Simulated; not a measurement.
# V_O (site 2) in TiAl2O5 (Cmcm), charge +1, part 2 of 2

How does the lattice of TiAl2O5 (Cmcm) respond to V_O (site 2) at charge +1, and which states lie at the filling edge? The model is a cell of 128 host atoms with 1 O taken out.

Plane-wave PAW DFT, PBEsol; relaxation and single points of a defect supercell at fixed charge in a uniform background.

So far: Set-up; Relaxing the atoms, PBEsol.

**3. Single point on the relaxed structure**

Level of this step: plane-wave PAW DFT, PBEsol; single point of a charged defect supercell on the structure relaxed with PBEsol.

This run also reports how far each state near the gap is spread, and the spin density at the nuclei.

The input, qp1_M1.point/input.yaml:

```yaml
crystal:
  checkpoint: "../qp1_M1.relax_smeared.run"
  host: checkpoint
total_charge: 1
basis:
  ecutwfc: 420
  xc_grid: 2
hamiltonian:
  xc: pbesol
kpoints:
  mp_grid: { grid: [1, 1, 1] }
magnetization:
  spin_polarized: true
  initial_magnetization: 1
  spin_locking: { lock_magnetization: hard }
scf:
  occupations: { method: fermi_dirac, width: 0.01 }
  max_iter: 80
output:
  forces: true
  eigenvalues: true
  charged_corrections:
    epsilon: [4.04, 4.01, 4.42]
    static_epsilon: [10.47, 9.5, 23.16]
    defect_position: [0.546912, 0.687649, 0.433257]
  eigenstates: { localisation: true }
  populations: true
  efg: {}
  band_densities: [{ bands: [v1, v1] }, { bands: [c1, c1] }]
  write_density: true
  write_potential: true
  volumetric_format: npy
  elf: true
checkpoint:
  read: "../qp1_M1.relax_smeared.run"
  write: "../qp1_M1.point.run"
  compress: false
  write_wavefunctions: false
  write_every: 100000
```

Launch:

```
$ dft run input.yaml --threads 4 --pin off --max-ram 15073MiB --backend cpu --events-out ev --progress --plain --runs-dir out
```

Numbers of over 12 decimals in the logs are rounded to 6 here.

The program printed:

```text
[...]
crystal.checkpoint: the structure is that of <dir>, a `relax` run, at its step 6: its result, under pbesol at a charge of 1 e; 127 atoms read, 0 with a starting moment; crystal.structure_sha256 for this input is
[...]
Crystal: 127 atoms, lattice volume = 1300.971 Å³
Basis set: ecut = 420 eV, 25385 PW (Γ), exchange–correlation on 200×144×144 points (8 copies of the dense FFT grid, shifted against one another)
Bands: 508, of which v1, the nominal top of the filled ones, is band 381 counted from 1 (380 counted from 0)
Symmetry: 1 space group operations
[...]
k-points: 1
[...]
Stability of the state it starts from, as read at its close in the collinear treatment: not read negative (Ritz values of 1 − χ₀K, real part plus size of imaginary part, from 1.2 to 1.3, by its mixing steps under no symmetry); [...]
Starting moments: Σ|m| = 1 μB on 127 of 127 sites; this step starts from the density that it was given
[...]
SCF iter   1: F=—  HF=-100870.697225 eV  |F-HF|=—  |Δ(HF+E_count)|=         —  Δρ=6.13e-7 (↑6.13e-7 ↓5.77e-7)  dr2=2.00e-8  dr2_m=2.51e-10  M=1.000 μB ∫|m|=1.067 μB  β_m=0.30  ethr=8.26e-12  ⟨swp⟩=4.5  Hψ=2537  notcnv=0
[...]
SCF iter   2: F=-100870.697225 eV  HF=-100870.697225 eV  |F-HF|=2.56e-9  |Δ(HF+E_count)|=  5.38e-10  Δρ=2.94e-7 (↑2.94e-7 ↓2.80e-7)  dr2=4.46e-9  dr2_m=1.51e-10  M=1.000 μB ∫|m|=1.067 μB  ethr=2.63e-12  ⟨swp⟩=6.5  Hψ=4455  notcnv=0
SCF 1 converged in 2 iterations: F = -100870.697225 eV  dr2 = 4.46e-9
[...]
SCF converged after 2 iterations
[...]
Magnetization: 1.0000 μB (381.0000 up, 380.0000 down)
Absolute magnetization: 1.0698 μB (∫|ρ↑−ρ↓|, with the PAW one-centre terms)
[...]
Per-site moments (μB) at R_I (Å): [(0.00112669, 0.754906), (0.000188273, 0.752530), (2.978055656711632e-5, 0.756664), [... 124 left out ...]
Free energy (F): -100870.697225 eV
[...]
Internal energy: -100870.697225 eV  (E = F + TS)
E sigma→0 (E₀):  -100870.697225 eV
Fermi energy:    9.558174 (↑ 9.558787, ↓ 8.290989) eV
[...]
--- Forces (eV/Å), atoms counted from 1 ---
  atom   1  Ti     0.00166802     0.00020192     0.00059589
  atom   2  Ti     0.00036463     0.00012919    -0.00071361
  [... 51 atoms left out ...]
  atom  54  Al    -0.00138339    -0.00156087     0.00338731
  [... 2 atoms left out ...]
  atom  57  O     -0.00049999    -0.00223096    -0.00253760
  [... 3 atoms left out ...]
  atom  61  O     -0.00550916     0.00161145     0.00307544
  [... 19 atoms left out ...]
  atom  81  Ti    -0.00348633    -0.00360876    -0.00552283
  [... 3 atoms left out ...]
  atom  85  Al    -0.00136929    -0.00439414     0.00186163
  atom  86  Al    -0.00739213     0.00229716     0.00143860
  [... 2 atoms left out ...]
  atom  89  O      0.00351335     0.00240480    -0.00164315
  [... 2 atoms left out ...]
  atom  92  O      0.00635975     0.00176542     0.00085220
  [... 1 atom left out ...]
  atom  94  O      0.00297744     0.00009589    -0.00100319
  atom  95  O     -0.00015049     0.00073575    -0.00352485
  [... 32 atoms left out ...]
  max |Σ_I F_I| component: 2.44e-5 eV/Å
--- PAW observables at the nuclei: V_zz in 10²¹ V/m², potentials from the cell's mean, atoms counted from 1 ---
  [... 106 lines on atoms farther from the defect left out ...]
  atom  54  Al V_zz =    -1.960190   η = 0.9673   by run symmetry: allowed
            electrostatic potential = -1229.659955 V   contact ρ = 10037.727152 e/Å³   contact ρ_s (e/Å³): all electrons +0.521893, valence +0.532003
  [... 4 lines on atoms farther from the defect left out ...]
  atom  57  O  V_zz =    +3.136404   η = 0.9521   by run symmetry: allowed
[...]
atom  61  O  V_zz =    -3.159234   η = 0.6477   by run symmetry: allowed
[...]
atom  81  Ti V_zz =    -3.558779   η = 0.3099   by run symmetry: allowed
[...]
atom  85  Al V_zz =    +1.512017   η = 0.9241   by run symmetry: allowed
[...]
atom  86  Al V_zz =    -1.903701   η = 0.9604   by run symmetry: allowed
[...]
atom  89  O  V_zz =    +3.164042   η = 0.9360   by run symmetry: allowed
[...]
atom  92  O  V_zz =    -3.153773   η = 0.6419   by run symmetry: allowed
[...]
atom  94  O  V_zz =    +2.266855   η = 0.7071   by run symmetry: allowed
[...]
atom  95  O  V_zz =    +0.870040   η = 0.6921   by run symmetry: allowed
[...]
F Makov-Payne    = n/a  (the rows are of the electrons' constant alone; dft place-levels tells what screens the charge)
[...]
--- Band table (eV) ---
[...]
--- Löwdin populations: 127 sites ---
  site symbol       q [e]    m [muB]
     0     Ti     10.5664     0.0018
     1     Ti     10.5684     0.0004
  [... 51 atoms left out ...]
    53     Al      1.8598     0.1542
  [... 2 atoms left out ...]
    56      O      6.7835     0.0229
  [... 3 atoms left out ...]
    60      O      6.6638     0.0090
  [... 19 atoms left out ...]
    80     Ti     10.6358     0.1895
  [... 3 atoms left out ...]
    84     Al      1.7897     0.0515
    85     Al      1.8654     0.1617
  [... 2 atoms left out ...]
    88      O      6.7830     0.0236
  [... 2 atoms left out ...]
    91      O      6.6635     0.0104
  [... 1 atom left out ...]
    93      O      6.6677     0.0172
    94      O      6.6703    -0.0010
  [... 32 atoms left out ...]
  spilling = 0.006233 (of n_electrons = 761.000000)
--- Band densities, each state counted as filled ---
  window                                       electrons  max residual (eV)  cut levels
  bands: [v1, v1]                    1.000000 + 1.000000             2.4e-5           0
  bands: [c1, c1]                    1.000000 + 1.000000             3.8e-5           0
```

Elapsed: 42 s, on 4 threads of Arm Neoverse V2, shared host; peak memory 3.4 GiB; 2.7 min of CPU time.

States next to the filling edge at the first k-point, on the run's own zero (eigenstates.tsv). The participation number counts the atoms that a state is spread over, of 127; bands count from 0.

```csv
spin,band,energy (eV),occupation,participation,largest share on,share
down,374,6.372,1.00,43.2,O75,0.05
down,375,6.410,1.00,41.6,O8,0.04
down,376,6.436,1.00,45.5,O11,0.04
down,377,6.492,1.00,54.1,O44,0.05
down,378,6.524,1.00,43.3,O106,0.05
down,379,6.760,1.00,61.0,O11,0.03
down,380,9.822,0.00,24.2,Ti50,0.07
down,381,9.924,0.00,21.4,Ti81,0.11
down,382,10.032,0.00,20.8,Ti82,0.11
down,383,10.040,0.00,24.9,Ti50,0.07
down,384,10.058,0.00,19.3,Ti49,0.13
up,375,6.409,1.00,41.5,O8,0.04
up,376,6.435,1.00,45.2,O11,0.04
up,377,6.490,1.00,53.3,O44,0.05
up,378,6.523,1.00,43.0,O106,0.05
up,379,6.759,1.00,60.5,O11,0.03
up,380,9.316,1.00,14.1,Ti81,0.16
up,381,9.802,0.00,24.4,Ti50,0.07
up,382,10.004,0.00,16.0,Ti50,0.14
up,383,10.015,0.00,19.8,Ti50,0.11
up,384,10.028,0.00,21.8,Ti49,0.10
up,385,10.054,0.00,16.3,Ti33,0.12
```

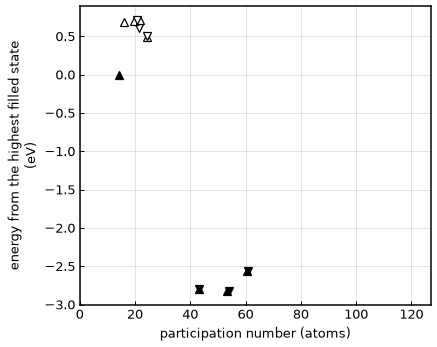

States next to the filling edge at the first k-point: energy against spread. Filled marks are occupied, open marks empty; triangles up and down are the spins.

Under PBEsol at the zone centre alone, the highest filled state is spin up, spread over 14 of 127 atoms, and the lowest empty one, 0.49 eV above it, is spin up, spread over 24 of 127 atoms.

Valence electrons by atom (Löwdin), nearest atoms first, with the excess over far atoms of the same element, which can also hold differences between inequivalent host sites (the log counts sites from 0):

| atom | distance from the centre (Å) | electrons | excess |
| --- | --- | --- | --- |
| Al86 | 1.98 | 1.865 | 0.091 |
| Al54 | 1.98 | 1.860 | 0.085 |
| Al85 | 2.16 | 1.790 | 0.015 |
| Ti81 | 2.18 | 10.636 | 0.070 |
| O57 | 2.35 | 6.784 | 0.070 |
| O89 | 2.36 | 6.783 | 0.069 |
| O61 | 2.44 | 6.664 | -0.050 |
| O92 | 2.45 | 6.663 | -0.050 |

The largest moments in the atoms' spheres: Ti81 0.08, Ti112 0.02, Ti82 0.02, Ti49 0.02, Ti50 0.02, Ti65 0.02 μB.

Contact couplings A = (2/3) μ0 ge μB gN μN ρs / (2S h), for each element's most abundant magnetic isotope:

```
atom  isotope  distance from the centre (Å)  contact spin density (e/Å³)  A (MHz)
Al86     27Al                          1.98                        0.583    100.8
Al54     27Al                          1.98                        0.522     90.1
 O57      17O                          2.35                        0.316    -28.4
 O89      17O                          2.36                        0.309    -27.8
 O92      17O                          2.45                        0.261    -23.4
 O61      17O                          2.44                        0.241    -21.6
 O90      17O                          3.97                        0.217    -19.5
Al68     27Al                          5.62                        0.111     19.1
Al70     27Al                          4.25                       0.0914     15.8
 O79      17O                          2.85                        0.126    -11.3
```

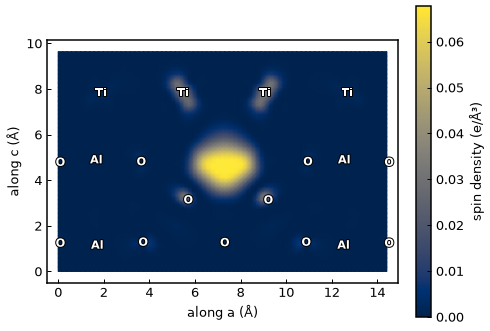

Spin density in the ac plane at fractional y = 0.688, through the centre, with atoms of Ti and Al and O within 0.45 Å of it.

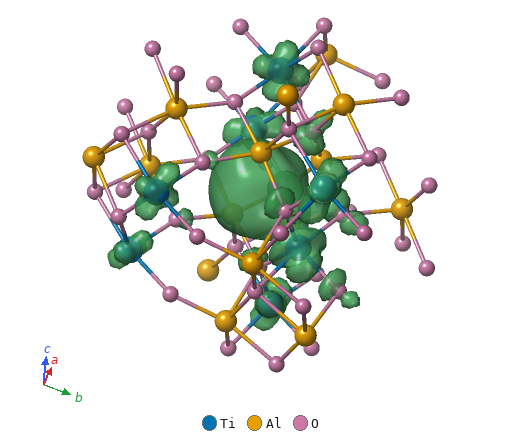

Surface of spin density = 0.0089 e/Å³, which holds about 70 % of the integral of its size. Atoms within 5.5 Å of the centre are drawn.

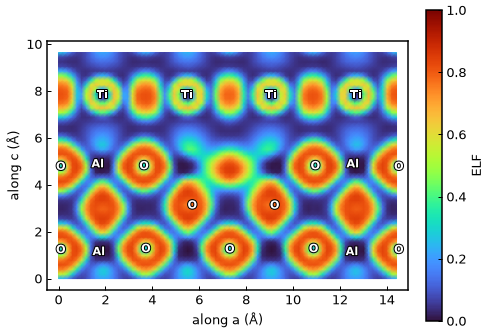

ELF in the ac plane at fractional y = 0.688, through the centre, with atoms of Ti and Al and O within 0.45 Å of it. It is the smooth field of the valence electrons, not physical close to the nuclei.

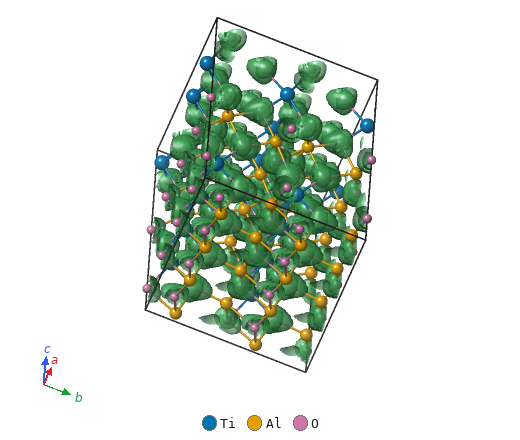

Surface of ELF = 0.79. Bonds to atoms that aren't drawn are left out.

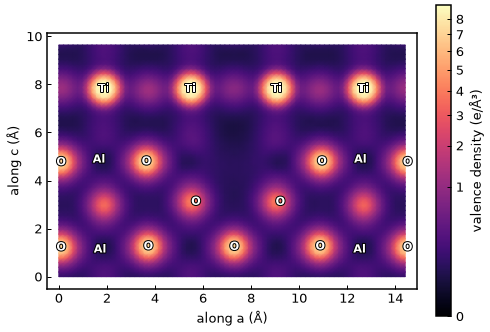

Valence density in the ac plane at fractional y = 0.688, through the centre, with atoms of Ti and Al and O within 0.45 Å of it. It is the smooth field of the valence electrons, not physical close to the nuclei. The colour scale is stretched toward low values.

From the caveats of place-levels on the PBEsol run of this state at the zone centre alone, each cut to its opening words:

- charge +1 (1 μB): it parts from the run at its places by a charge that spreads by about 2 Å along one vector (1.7 Å or more is wide), by the spins about the atoms, where the [...]
- charge +1 (1 μB): its only k-point is the zone centre, where a defect's energies can be off by tenths of an eV or more
- charge +1 (1 μB): flagged: stability check not made

**4. Results**

| Quantity | Value |
| --- | --- |
| charge | +1 |
| total moment | 1.00 μB, locked in the input |
| energy gained in the first finished relaxation of this state as set up | 2.01 eV, from the randomly displaced start |
| largest displacement from the ideal sites | 0.16 Å |
| atoms nearest to the centre | Al 1.98, Al 1.98, Al 2.16, Ti 2.18, O 2.35, O 2.36 Å |
| highest filled state at the first k-point | spin up, spread over 14 of 127 atoms |
| lowest empty state at the first k-point | 0.49 eV above it, spin up, spread over 24 of 127 atoms |
| largest contact hyperfine coupling | 101 MHz (27Al, Al86) |

**Reading.** At charge +1 the cell relaxes by 2.01 eV from its start (a figure that depends in part on that start) in its first finished relaxation; after the last one (PBEsol) atoms stand up to 0.16 Å from the ideal sites; at the first k-point the highest filled state is spread over 14 of 127 atoms and the lowest empty one lies 0.49 eV above it. place-levels (PBEsol) holds charge +1 at 1 μB. The energy fell by 2.007 eV from the randomly displaced start; against the sites as typed, Al85 ends farthest off, by 0.16 Å. Against a neutral run at the same places, place-levels reads the difference in charge as wide (2.01 Å where it is widest against the cell, wide from 1.67 Å); the carrier so read can be that of either run. What this leaves open: sampling at the zone centre alone can move energies of charged and open-shell states by tenths of an eV or more in cells of this size; PBEsol makes the gap too small and tends to spread out bound carriers.

[Logs are printed without paths, hosts, clocks, repeated set-up lines and the standing remarks that a program may print on its own settings, such as how far it seeks lower states.]

[Hosts, paths, dates, database ids (printed as entryN), source tags and the programs' standing remarks are cut or masked in the printed files.]

[A defect's name tells the site on which it was built; relaxed atoms can leave that site.]

[For some hosts the program warned that the k-mesh of the response run may be too coarse for force constants and the static dielectric constant; such warnings are not shown here.]
